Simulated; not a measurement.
# V_O (site 2) in Li2TeO3 (C2/m), charge +1

How does the lattice of Li2TeO3 (C2/m) respond to V_O (site 2) at charge +1, and which states lie at the filling edge? The model is a cell of 48 host atoms with 1 O taken out.

Method: plane-wave PAW DFT, PBEsol; relaxation and single points of a defect supercell at fixed charge in a uniform background.

## 1. The starting structure

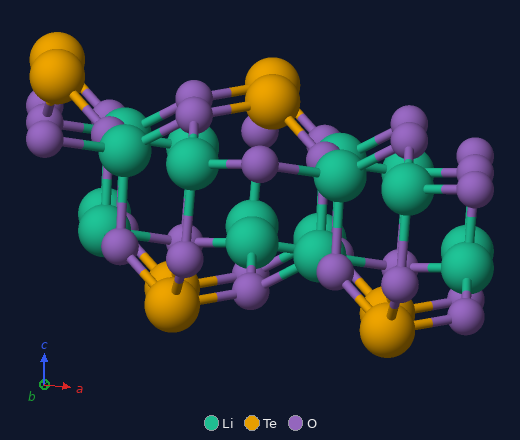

The cell as given, nearly edge on (lithium teal, tellurium orange, oxygen purple). Some periodic images of atoms are drawn too.

The cell holds 47 atoms: 16 Li, 8 Te and 23 O. Its edges and angles: a = 10.792 Å, b = 10.792 Å, c = 12.982 Å, α = 92.3°, β = 92.3°, γ = 123.5°. It derives from Li2TeO3 (space group C2/m). Vacuum lies along c. Nearest the centre at fractional (0.337, 0.488, 0.084): Te5 at 1.87 Å, Li12 at 1.93 Å, Li37 at 1.96 Å, Li4 at 2.00 Å, O9 at 2.86 Å, O8 at 2.88 Å, O47 at 2.94 Å, O21 at 2.95 Å. The cell carries charge +1.

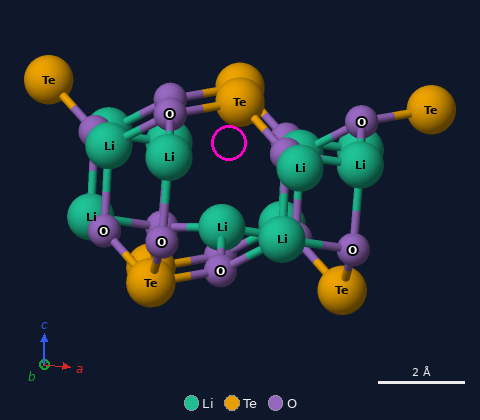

The atoms within 5 Å of the centre. A ring marks the centre wherever it is empty.

Structure file:

```xyz
47
Lattice="5.1068 -9.5070 -0.0056 5.1068 9.5070 -0.0056 -1.0817 0.0000 12.9371" Properties=species:S:1:pos:R:3
Li    0.9685   -1.4951    0.9079
Li    0.9685    1.4951    0.9079
Li    3.0566   -1.4951   12.0236
Li    3.0566    1.4951   12.0236
Te    3.5622    0.0000    2.1586
Te    0.4629    0.0000   10.7729
O     2.2937    0.0000   11.1209
O     1.7314    0.0000    1.8107
O     4.1233   -1.4306    1.0863
O    -0.0982   -1.4306   11.8453
O    -0.0982    1.4306   11.8453
Li    3.5219    3.2583    0.9051
Li    3.5219    6.2486    0.9051
Li    5.6099    3.2583   12.0208
Li    5.6099    6.2486   12.0208
Te    6.1155    4.7535    2.1558
Te    3.0163    4.7535   10.7701
O     4.8471    4.7535   11.1181
O     4.2848    4.7535    1.8079
O     6.6766    3.3229    1.0835
O     2.4552    3.3229   11.8425
O     6.6766    6.1841    1.0835
O     2.4552    6.1841   11.8425
Li    3.5219   -6.2486    0.9051
Li    3.5219   -3.2583    0.9051
Li    5.6099   -6.2486   12.0208
Li    5.6099   -3.2583   12.0208
Te    6.1155   -4.7535    2.1558
Te    3.0163   -4.7535   10.7701
O     4.8471   -4.7535   11.1181
O     4.2848   -4.7535    1.8079
O     6.6766   -6.1841    1.0835
O     2.4552   -6.1841   11.8425
O     6.6766   -3.3229    1.0835
O     2.4552   -3.3229   11.8425
Li    6.0753   -1.4951    0.9023
Li    6.0753    1.4951    0.9023
Li    8.1633   -1.4951   12.0181
Li    8.1633    1.4951   12.0181
Te    8.6689    0.0000    2.1530
Te    5.5697    0.0000   10.7673
O     7.4004    0.0000   11.1153
O     6.8382    0.0000    1.8051
O     9.2300   -1.4306    1.0807
O     5.0086   -1.4306   11.8397
O     9.2300    1.4306    1.0807
O     5.0086    1.4306   11.8397
```

The host's dielectric constants go in as inputs: principal values (1.60, 2.10, 2.36) for the electrons alone, principal values (1.80, 3.21, 4.27) with the ions, computed on the host (DFPT, PBEsol, on the LDA cell), and a cell off the functional's own equilibrium shifts the ionic part.

The cell's shortest repeat is 10.2 Å.

The total moment is held at 1 μB.

## 2. Relaxing the atoms, PBEsol

Each atom starts 0.05 Å or so off its site in a random direction. Forces are taken at the zone centre alone. The cell holds 1 electron fewer than the neutral one, with a uniform background that keeps it neutral on the whole. The electron count is odd, so at least one spin is unpaired; this run locks the moment at 1 μB.

qp1_M1.relax_smeared/input.yaml

```yaml
crystal:
  lattice:
    - [2.55337514, -4.75348594, -0.00279077]
    - [2.55337514, 4.75348594, -0.00279077]
    - [-1.08167048, 0.0, 12.9371178]
  atoms:
    - { symbol: Li, position: [0.36180761, 0.04727223, 0.07026597] }
    - { symbol: Li, position: [0.04727223, 0.36180761, 0.07026597] }
    - { symbol: Li, position: [0.95272777, 0.63819239, 0.92973403] }
    - { symbol: Li, position: [0.63819239, 0.95272777, 0.92973403] }
    - { symbol: Te, position: [0.73294871, 0.73294871, 0.16717189] }
    - { symbol: Te, position: [0.26705129, 0.26705129, 0.83282811] }
    - { symbol: O, position: [0.63127908, 0.63127908, 0.85988175] }
    - { symbol: O, position: [0.36872092, 0.36872092, 0.14011825] }
    - { symbol: O, position: [0.97575306, 0.67479885, 0.08431991] }
    - { symbol: O, position: [0.32520115, 0.02424694, 0.91568009] }
    - { symbol: O, position: [0.67479885, 0.97575306, 0.08431991] }
    - { symbol: O, position: [0.02424694, 0.32520115, 0.91568009] }
  supercell: [2, 2, 1]
  defects: [{ vacancy: 10 }]
total_charge: 1
basis:
  ecutwfc: 420
  xc_grid: 2
hamiltonian:
  xc: pbesol
kpoints:
  mp_grid: { grid: [1, 1, 1] }
magnetization:
  spin_polarized: true
  initial_magnetization: 1
  spin_locking: { lock_magnetization: hard }
scf:
  occupations: { method: fermi_dirac, width: 0.01 }
  max_iter: 100
output:
  forces: true
  charged_corrections:
    epsilon: [[2.36, 0.0, -0.04], [0.0, 2.1, 0.0], [-0.04, 0.0, 1.6]]
    static_epsilon: [[4.27, 0.0, -0.11], [0.0, 3.21, 0.0], [-0.11, 0.0, 1.8]]
relax:
  f_tol: 0.01
  max_steps: 80
  random_displacement: { amplitude: 0.05, seed: 7 }
checkpoint:
  write: "../qp1_M1.relax_smeared.run"
  compress: false
  write_wavefunctions: true
  write_every: 100000
```

The run is started by

```
$ dft run input.yaml --threads 4 --pin off --max-ram 7536MiB --backend cpu --events-out ev --progress --plain --runs-dir out
```

Numbers of over 12 decimals in the logs are rounded to 6 here.

The program printed:

```text
[... repeated set-up lines and file paths are left out, and long positions are rounded to six places ...]
Engine: dft, x86_64-unknown-linux-gnu
Pseudopotentials: kind: paw
Pseudopotential: Li, paw, valence charge 3, recommended cutoff 420 eV (normal), Li.paw
Pseudopotential: Te, paw, valence charge 16, recommended cutoff 420 eV (normal), Te.paw
Pseudopotential: O, paw, valence charge 6, recommended cutoff 420 eV (normal), O.paw
Functional definition: PBEsol
  exchange = pbesol_x
  correlation = pbesol_c
Crystal: 47 atoms, lattice volume = 1256.072 Å³
Basis set: ecut = 420 eV, 24525 PW (Γ), exchange–correlation on 150×150×180 points (8 copies of the dense FFT grid, shifted against one another)
Bands: 204, of which v1, the nominal top of the filled ones, is band 157 counted from 1 (156 counted from 0)
Symmetry: 1 space group operations
k-points: 1
Non-local potential: Li, projectors of the file, l = 0: 3, l = 1: 2, l = 2: 1
Non-local potential: Te, projectors of the file, l = 0: 2, l = 1: 2, l = 2: 2, l = 3: 2
Non-local potential: O, projectors of the file, l = 0: 2, l = 1: 2, l = 2: 1
PAW form: soft (Blöchl's): semilocal exchange-correlation on the pseudo side does not see the compensation charge
PAW frozen core: Te, regenerated for the run's functional, and the local potential with it (the file was generated under x = pbe(κ = 0.804, μ = 0.219515), c = pbe(β = 0.066725))
PAW frozen core: O, regenerated for the run's functional, and the local potential with it (the file was generated under x = pbe(κ = 0.804, μ = 0.219515), c = pbe(β = 0.066725))
PAW one-centre angular grid: Li, 110 points (default); XC on 64 Gauss nodes
PAW one-centre angular grid: Te, 590 points (default); XC on 64 Gauss nodes
PAW one-centre angular grid: O, 110 points (default); XC on 64 Gauss nodes
Initial density: superposition of atomic densities (neutral atoms scaled as one to the charged cell's electrons: chi_scale 0, normalization atom)
Starting moments: Σ|m| = 1 μB on 47 of 47 sites
Initial wavefunctions: pseudopotential atomic-orbital guess
Functional: x = pbesol(κ = 0.804, μ = 0.123457), c = pbesol(β = 0.046)
SCF iter   1: F=—  HF=-71444.504118 eV  |F-HF|=—  |Δ(HF+E_count)|=         —  Δρ=5.70e-2 (↑5.58e-2 ↓5.70e-2)  dr2=2.37e2  dr2_m=1.06e-1  M=1.000 μB ∫|m|=1.046 μB  β_m=0.30  ethr=3.10e-3  ⟨swp⟩=7.0  Hψ=1910  notcnv=0  defer=26
preconditioner: auto → Resta (q_TF=auto, 2.164 Å⁻¹)  ε∞=2.2  [insulator: Δε(μ)=2.346 eV  Ē_g=12.048 eV  σ=0.010 eV  W_gap=1.00  n_scr=216 (ndim 8)  ℏωp=13.0 eV  f_vac=0.445  D(μ)=0.00/eV (n_scr^D=0)  ε∞_Penn≈2.2  vacuum switching on, ρ_ref=1.1e-2 e/Å³]
spin=Collinear: Resta preconditioning applied to the charge; magnetization (m = ρ↑ − ρ↓) channel mixes plain (no charge-response kernel on spin).
SCF iter   2: F=—  HF=-71384.476128 eV  |F-HF|=—  |Δ(HF+E_count)|=    6.00e1  Δρ=1.78e-2 (↑1.73e-2 ↓1.78e-2)  dr2=2.89e1  dr2_m=8.16e-2  M=1.000 μB ∫|m|=1.046 μB  β_m=0.36  ethr=3.10e-3  ⟨swp⟩=3.0  Hψ=760  notcnv=0  defer=83
SCF iter   3: F=—  HF=-71377.448869 eV  |F-HF|=—  |Δ(HF+E_count)|=    7.03e0  Δρ=1.14e-2 (↑1.13e-2 ↓1.14e-2)  dr2=3.41e0  dr2_m=4.28e-2  M=1.000 μB ∫|m|=1.042 μB  β_m=0.56  ethr=3.10e-3  ⟨swp⟩=3.5  Hψ=632  notcnv=0  defer=83
SCF iter   4: F=—  HF=-71376.934352 eV  |F-HF|=—  |Δ(HF+E_count)|=   5.15e-1  Δρ=3.27e-3 (↑3.08e-3 ↓3.27e-3)  dr2=7.50e-1  dr2_m=4.90e-3  M=1.000 μB ∫|m|=1.055 μB  β_m=0.59  ethr=1.09e-3  ⟨swp⟩=3.5  Hψ=559  notcnv=0  defer=83
SCF iter   5: F=—  HF=-71376.899951 eV  |F-HF|=—  |Δ(HF+E_count)|=   3.44e-2  Δρ=2.14e-3 (↑1.84e-3 ↓2.14e-3)  dr2=2.05e-1  dr2_m=1.58e-3  M=1.000 μB ∫|m|=1.056 μB  β_m=0.49  ethr=2.39e-4  ⟨swp⟩=4.0  Hψ=555  notcnv=0  defer=83
SCF iter   6: F=—  HF=-71376.885847 eV  |F-HF|=—  |Δ(HF+E_count)|=   1.41e-2  Δρ=6.10e-4 (↑5.50e-4 ↓6.10e-4)  dr2=2.17e-2  dr2_m=1.36e-4  M=1.000 μB ∫|m|=1.059 μB  β_m=0.54  ethr=6.54e-5  ⟨swp⟩=3.0  Hψ=692  notcnv=0  defer=83
SCF iter   7: F=—  HF=-71376.887051 eV  |F-HF|=—  |Δ(HF+E_count)|=   1.20e-3  Δρ=3.27e-4 (↑2.84e-4 ↓3.27e-4)  dr2=4.52e-3  dr2_m=3.67e-5  M=1.000 μB ∫|m|=1.060 μB  β_m=0.47  ethr=6.93e-6  ⟨swp⟩=4.5  Hψ=554  notcnv=0  defer=83
SCF iter   8: F=—  HF=-71376.887537 eV  |F-HF|=—  |Δ(HF+E_count)|=   4.86e-4  Δρ=1.01e-4 (↑9.78e-5 ↓1.01e-4)  dr2=6.62e-4  dr2_m=4.87e-6  M=1.000 μB ∫|m|=1.061 μB  β_m=0.57  ethr=1.44e-6  ⟨swp⟩=3.0  Hψ=540  notcnv=0  defer=83
SCF iter   9: F=—  HF=-71376.888046 eV  |F-HF|=—  |Δ(HF+E_count)|=   5.09e-4  Δρ=4.61e-5 (↑4.61e-5 ↓4.44e-5)  dr2=9.28e-5  dr2_m=5.24e-7  M=1.000 μB ∫|m|=1.061 μB  β_m=0.49  ethr=2.12e-7  ⟨swp⟩=2.0  Hψ=527  notcnv=0  defer=83
SCF iter  10: F=—  HF=-71376.888057 eV  |F-HF|=—  |Δ(HF+E_count)|=   1.07e-5  Δρ=1.48e-5 (↑1.45e-5 ↓1.48e-5)  dr2=1.12e-5  dr2_m=1.46e-7  M=1.000 μB ∫|m|=1.061 μB  β_m=0.53  ethr=2.96e-8  ⟨swp⟩=2.0  Hψ=497  notcnv=0  defer=83
SCF iter  11: F=—  HF=-71376.888059 eV  |F-HF|=—  |Δ(HF+E_count)|=   2.07e-6  Δρ=6.89e-6 (↑6.74e-6 ↓6.89e-6)  dr2=1.55e-6  dr2_m=3.84e-8  M=1.000 μB ∫|m|=1.061 μB  β_m=0.60  ethr=7.99e-10  ⟨swp⟩=4.0  Hψ=1068  notcnv=0
SCF iter  12: F=-71376.888060 eV  HF=-71376.888060 eV  |F-HF|=5.08e-7  |Δ(HF+E_count)|=   9.87e-7  Δρ=4.64e-6 (↑4.64e-6 ↓4.45e-6)  dr2=8.90e-7  dr2_m=7.38e-9  M=1.000 μB ∫|m|=1.061 μB  ethr=4.95e-10  ⟨swp⟩=3.0  Hψ=930  notcnv=0
SCF 1 converged in 12 iterations: F = -71376.888060 eV  dr2 = 8.90e-7
  greatest PAW one-centre occupation: 1.000 electrons in one spin orbital (limit 2), on the Li atom at site 12 (counted from 0), in its partial waves of l = 0
relax step   1: F+E_penalty+E_count = -71376.88805954 eV  Δ(F+E_penalty+E_count) = +0.000e0 eV  max|allowed force component| = 2.072e0 eV/Å  Δτ_max = 0.0000 Å  (12 SCF iters, dr2 threshold 2.50e-6 eV, accepted)
[... the SCF cycles and remarks between the steps are left out from here to the last step ...]
relax step   2: F+E_penalty+E_count = -71377.88305704 eV  Δ(F+E_penalty+E_count) = -9.950e-1 eV  max|allowed force component| = 8.085e-1 eV/Å  Δτ_max = 0.1964 Å  (7 SCF iters, dr2 threshold 1.00e-4 eV, accepted)
relax step   3: F+E_penalty+E_count = -71378.12071772 eV  Δ(F+E_penalty+E_count) = -2.377e-1 eV  max|allowed force component| = 2.369e-1 eV/Å  Δτ_max = 0.2000 Å  (8 SCF iters, dr2 threshold 4.09e-5 eV, accepted)
relax step   4: F+E_penalty+E_count = -71378.20037621 eV  Δ(F+E_penalty+E_count) = -7.966e-2 eV  max|allowed force component| = 1.696e-1 eV/Å  Δτ_max = 0.1091 Å  (8 SCF iters, dr2 threshold 4.82e-6 eV, accepted)
relax step   5: F+E_penalty+E_count = -71378.22317753 eV  Δ(F+E_penalty+E_count) = -2.280e-2 eV  max|allowed force component| = 1.623e-1 eV/Å  Δτ_max = 0.2000 Å  (10 SCF iters, dr2 threshold 2.47e-6 eV, accepted)
relax step   6: F+E_penalty+E_count = -71378.22954219 eV  Δ(F+E_penalty+E_count) = -6.365e-3 eV  max|allowed force component| = 7.453e-2 eV/Å  Δτ_max = 0.0396 Å  (7 SCF iters, dr2 threshold 1.35e-5 eV, accepted)
relax step   7: F+E_penalty+E_count = -71378.23087877 eV  Δ(F+E_penalty+E_count) = -1.337e-3 eV  max|allowed force component| = 2.995e-2 eV/Å  Δτ_max = 0.0146 Å  (8 SCF iters, dr2 threshold 1.17e-6 eV, accepted)
relax step   8: F+E_penalty+E_count = -71378.23126297 eV  Δ(F+E_penalty+E_count) = -3.842e-4 eV  max|allowed force component| = 1.242e-2 eV/Å  Δτ_max = 0.0244 Å  (9 SCF iters, dr2 threshold 1.45e-7 eV, accepted)
SCF iter   1: F=—  HF=-71378.232045 eV  |F-HF|=—  |Δ(HF+E_count)|=         —  Δρ=3.26e-4 (↑3.26e-4 ↓2.82e-4)  dr2=2.76e-3  dr2_m=1.20e-4  M=1.000 μB ∫|m|=1.059 μB  β_m=0.30  ethr=8.74e-6  ⟨swp⟩=6.0  Hψ=1035  notcnv=0  defer=78
SCF iter   2: F=—  HF=-71378.231571 eV  |F-HF|=—  |Δ(HF+E_count)|=   4.75e-4  Δρ=2.21e-4 (↑2.21e-4 ↓1.88e-4)  dr2=1.09e-3  dr2_m=6.51e-5  M=1.000 μB ∫|m|=1.059 μB  β_m=0.50  ethr=8.83e-7  ⟨swp⟩=2.0  Hψ=518  notcnv=0  defer=78
SCF iter   3: F=—  HF=-71378.231399 eV  |F-HF|=—  |Δ(HF+E_count)|=   1.71e-4  Δρ=1.10e-4 (↑9.62e-5 ↓1.10e-4)  dr2=4.72e-4  dr2_m=1.02e-5  M=1.000 μB ∫|m|=1.059 μB  β_m=0.45  ethr=3.50e-7  ⟨swp⟩=2.0  Hψ=523  notcnv=0  defer=78
SCF iter   4: F=—  HF=-71378.231326 eV  |F-HF|=—  |Δ(HF+E_count)|=   7.33e-5  Δρ=3.02e-5 (↑2.34e-5 ↓3.02e-5)  dr2=2.07e-5  dr2_m=1.21e-6  M=1.000 μB ∫|m|=1.058 μB  β_m=0.50  ethr=1.51e-7  ⟨swp⟩=2.0  Hψ=522  notcnv=0  defer=78
SCF iter   5: F=—  HF=-71378.231590 eV  |F-HF|=—  |Δ(HF+E_count)|=   2.64e-4  Δρ=1.22e-5 (↑1.21e-5 ↓1.22e-5)  dr2=5.00e-6  dr2_m=1.89e-7  M=1.000 μB ∫|m|=1.058 μB  β_m=0.52  ethr=6.61e-9  ⟨swp⟩=2.0  Hψ=521  notcnv=0  defer=78
SCF iter   6: F=—  HF=-71378.231590 eV  |F-HF|=—  |Δ(HF+E_count)|=   5.44e-7  Δρ=3.20e-6 (↑3.20e-6 ↓2.88e-6)  dr2=2.71e-7  dr2_m=1.83e-8  M=1.000 μB ∫|m|=1.058 μB  β_m=0.56  ethr=1.60e-9  ⟨swp⟩=2.0  Hψ=521  notcnv=0  defer=78
iter 7 did not close the SCF: its close was put off for a magnetic moment that had not settled (scf_convergence_deferred on its scf_iter line)
SCF iter   7: F=-71378.231590 eV  HF=-71378.231590 eV  |F-HF|=3.54e-9  |Δ(HF+E_count)|=   1.11e-7  Δρ=1.62e-6 (↑1.58e-6 ↓1.62e-6)  dr2=7.15e-8  dr2_m=5.19e-9  M=1.000 μB ∫|m|=1.058 μB  β_m=0.59  ethr=3.19e-11  ⟨swp⟩=4.0  Hψ=1173  notcnv=0
iter 8 did not close the SCF: its close was put off for a magnetic moment that had not settled (scf_convergence_deferred on its scf_iter line)
SCF iter   8: F=-71378.231590 eV  HF=-71378.231590 eV  |F-HF|=1.07e-8  |Δ(HF+E_count)|=   2.88e-8  Δρ=7.96e-7 (↑7.00e-7 ↓7.96e-7)  dr2=2.20e-8  dr2_m=1.01e-9  M=1.000 μB ∫|m|=1.058 μB  β_m=0.57  ethr=2.29e-11  ⟨swp⟩=2.0  Hψ=1041  notcnv=0
SCF iter   9: F=-71378.231590 eV  HF=-71378.231590 eV  |F-HF|=2.91e-10  |Δ(HF+E_count)|=   2.44e-9  Δρ=2.03e-7 (↑1.82e-7 ↓2.03e-7)  dr2=1.34e-9  dr2_m=9.22e-11  M=1.000 μB ∫|m|=1.058 μB  ethr=7.01e-12  ⟨swp⟩=2.0  Hψ=980  notcnv=0
SCF 9 converged in 9 iterations: F = -71378.231590 eV  dr2 = 1.34e-9
relax step   9: F+E_penalty+E_count = -71378.23159036 eV  Δ(F+E_penalty+E_count) = -3.274e-4 eV  max|allowed force component| = 3.059e-3 eV/Å  Δτ_max = 0.0168 Å  (9 SCF iters, accepted)
NSCF: frozen V_eff on 1 k-points
the band table was solved once a step of the walk had ended and its energy, with any forces and stress, was formed, with the checks that follow a solve (1866 applications of the Hamiltonian). They found nothing against the state; [...]
SCF converged after 9 iterations
Stability checked in part: among states of this total moment the steps that led to this state did not find it unstable. No probe was made; neither looks for a lower state of another moment (fixed_total_moment; see scf.lower_state_search)
Magnetization: 1.0000 μB (157.0000 up, 156.0000 down)
Absolute magnetization: 1.0631 μB (∫|ρ↑−ρ↓|, with the PAW one-centre terms)
Spin contamination: 0.0020 ħ² per cell (⟨S²⟩ above its minimum at these occupations)
Per-site moments (μB) at R_I (Å): [(-1.8822452222040407e-5, 0.795219), (0.00167873, 0.797237), (0.00120507, 0.784621), [... 44 left out ...]
Free energy (F): -71378.231590 eV
Harris-Foulkes:  -71378.231590 eV  (|F-HF|=2.91e-10)
Internal energy: -71378.231590 eV  (E = F + TS)
E sigma→0 (E₀):  -71378.231590 eV
Fermi energy:    0.355248 (↑ 1.454367, ↓ -0.050511) eV
--- Per-component energies (eV) ---
  E_band       = -5753.508205
  E_kinetic    = 5835.406123
  E_local      = -80526.514059  (includes V_loc(G=0)·N_el)
  E_nonlocal   = -1873.854796
  E_hartree    = 39038.805697
  E_xc         = -2827.860700
  E_vxc        = -3197.424704  (∫ρ·V_xc dr)
  E_paw        = -40509.166706  (= ΣΔE_a)
  E_vpaw       = -4068.784872  (= ΣTr[D̂ρ^β])
  E_aug_tail   = 0.054709  (compensation charges beyond the density's cutoff)
  E_ewald      = 9481.087999
  E_core_change = 3.810143  (= ΣΔE_core)
  E_smearing   = -0.000000  (= −TS)
  E_closure    = 0.000000  (closes the sum)
  E_deformation_potential = 6.814598  (in the stress; not in F)
  Σ components = -71378.231590   (vs F -71378.231590, Δ=0.00e0)
--- Forces (eV/Å), atoms counted from 1 ---
  atom   1  Li     0.00127360     0.00088764     0.00125932
  atom   2  Li     0.00114470    -0.00006348    -0.00066911
  [... 1 atom left out ...]
  atom   4  Li     0.00081574    -0.00015270     0.00038686
  atom   5  Te    -0.00119655    -0.00152279    -0.00088332
  [... 2 atoms left out ...]
  atom   8  O      0.00033012     0.00002643     0.00027720
  atom   9  O      0.00008352     0.00305883     0.00075912
  [... 2 atoms left out ...]
  atom  12  Li     0.00070643     0.00014744    -0.00025079
  [... 8 atoms left out ...]
  atom  21  O     -0.00055778    -0.00082753     0.00071457
  [... 15 atoms left out ...]
  atom  37  Li     0.00067327     0.00041610     0.00011400
  [... 5 atoms left out ...]
  atom  43  O      0.00062248    -0.00033468     0.00176261
  [... 3 atoms left out ...]
  atom  47  O     -0.00016032     0.00155922    -0.00187706
  max |Σ_I F_I| component: 1.26e-5 eV/Å
--- Charged-cell corrections in eV (Makov–Payne, q = +1.000 e, ε = [[4.270, 0.000, -0.110], [0.000, 3.210, 0.000], [-0.110, 0.000, 1.800]]) ---
  F (periodic)     = -71378.231590  (uncorrected; the corrections below are reported, never added to it)
  E_corr1          = +0.548016  (monopole, q²α_M/2ε̄L, of the cell on which ε is isotropic)
  F Makov-Payne    = -71377.683574  (F + E_corr1; no measured alignment; for a localised charge, not one spread in a band: unchecked)
  no potential alignment in this run, which stands beside a crystal: run the host's input off dft write-host-input, and read the two finished runs by dft place-levels (neither reads a slab, a wire or a sheet, whose cell leaves a vacuum)
--- Band table (eV) ---
  k-point 0 ↑: bands = ["-43.0814", "-43.0525", "-42.9740", "-42.6738", [... 196 left out ...] "8.0530", "8.2087", "8.2193", "8.3628"]
  k-point 0 ↓: bands = ["-43.0803", "-43.0515", "-42.9737", "-42.6710", [... 196 left out ...] "8.0727", "8.2337", "8.2880", "8.3793"]
--- Relaxed structure (9 steps of the walk, 9 accepted, 0 SCFs on fresh bases) ---
  F+E_penalty+E_count = -71378.23159036 eV   max|allowed force component| = 3.059e-3 eV/Å
  atoms:
    - { symbol: Li, position: [0.184329, 0.022218, 0.074594] }
    - { symbol: Li, position: [0.017420, 0.175127, 0.069877] }
    [... 1 atom left out ...]
    - { symbol: Li, position: [0.314483, 0.483721, 0.889670] }
    - { symbol: Te, position: [0.369567, 0.367255, 0.169464] }
    [... 2 atoms left out ...]
    - { symbol: O, position: [0.186092, 0.187331, 0.140503] }
    - { symbol: O, position: [0.491870, 0.339012, 0.087887] }
    [... 2 atoms left out ...]
    - { symbol: Li, position: [0.156999, 0.533019, 0.053011] }
    [... 8 atoms left out ...]
    - { symbol: O, position: [0.160064, 0.510629, 0.906822] }
    [... 15 atoms left out ...]
    - { symbol: Li, position: [0.565015, 0.717525, 0.058103] }
    [... 5 atoms left out ...]
    - { symbol: O, position: [0.684294, 0.681479, 0.141869] }
    [... 3 atoms left out ...]
    - { symbol: O, position: [0.510883, 0.657441, 0.912950] }
```

Elapsed: 56 s, on 4 threads of Intel Xeon 6975P-C (Granite Rapids), shared host; peak memory 1.9 GiB; 3.6 min of CPU time.

(Continued in part 2 of 2.)

[Logs are printed without paths, hosts, clocks, repeated set-up lines and the standing remarks that a program may print on its own settings, such as how far it seeks lower states.]

[Hosts, paths, dates, database ids (printed as entryN), source tags and the programs' standing remarks are cut or masked in the printed files.]

[A defect's name tells the site on which it was built; relaxed atoms can leave that site.]

[For some hosts the program warned that the k-mesh of the response run may be too coarse for force constants and the static dielectric constant; such warnings are not shown here.]
